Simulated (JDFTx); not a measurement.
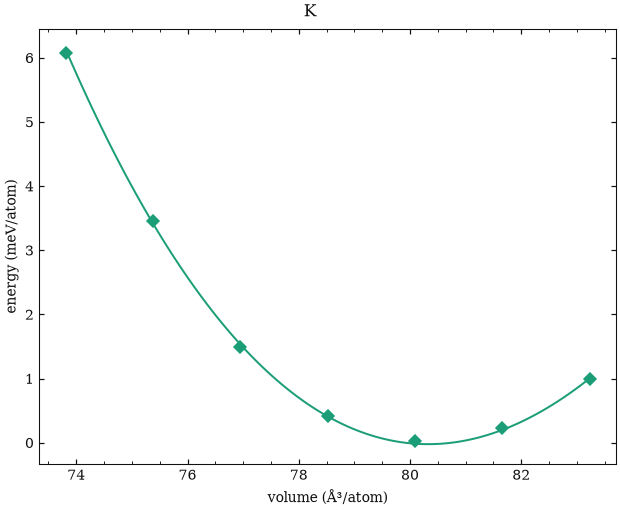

The figure shows the energy against volume for K, space group Im-3m (No. 229).

Starting cell:
```yaml
crystal:
  lattice:
    - [-2.69756, 2.69756, 2.69756]
    - [2.69756, -2.69756, 2.69756]
    - [2.69756, 2.69756, -2.69756]
  atoms:
    - { symbol: K, position: [0.00000, 0.00000, 0.00000] }
```

How it was computed, with JDFTx 1.7.0 (patched build): plane-wave DFT, no spin polarisation; energies at scaled volumes of the given cell, shape and fractions fixed, counted from the fit's minimum, third-order Birch-Murnaghan fit. Level: RPBE.

k mesh 7×7×7; occupations Fermi–Dirac; smearing width 0.05 eV; potentials PseudoDojo SR PBE 0.5 standard; wave cutoff 1007 eV; density cutoff 4027 eV.

Q: Give the fitted equation-of-state parameters.

A: A third-order Birch–Murnaghan fit gives V0 = 80.33 Å³/atom, B0 = 3.3 GPa and B′ = 3.4.
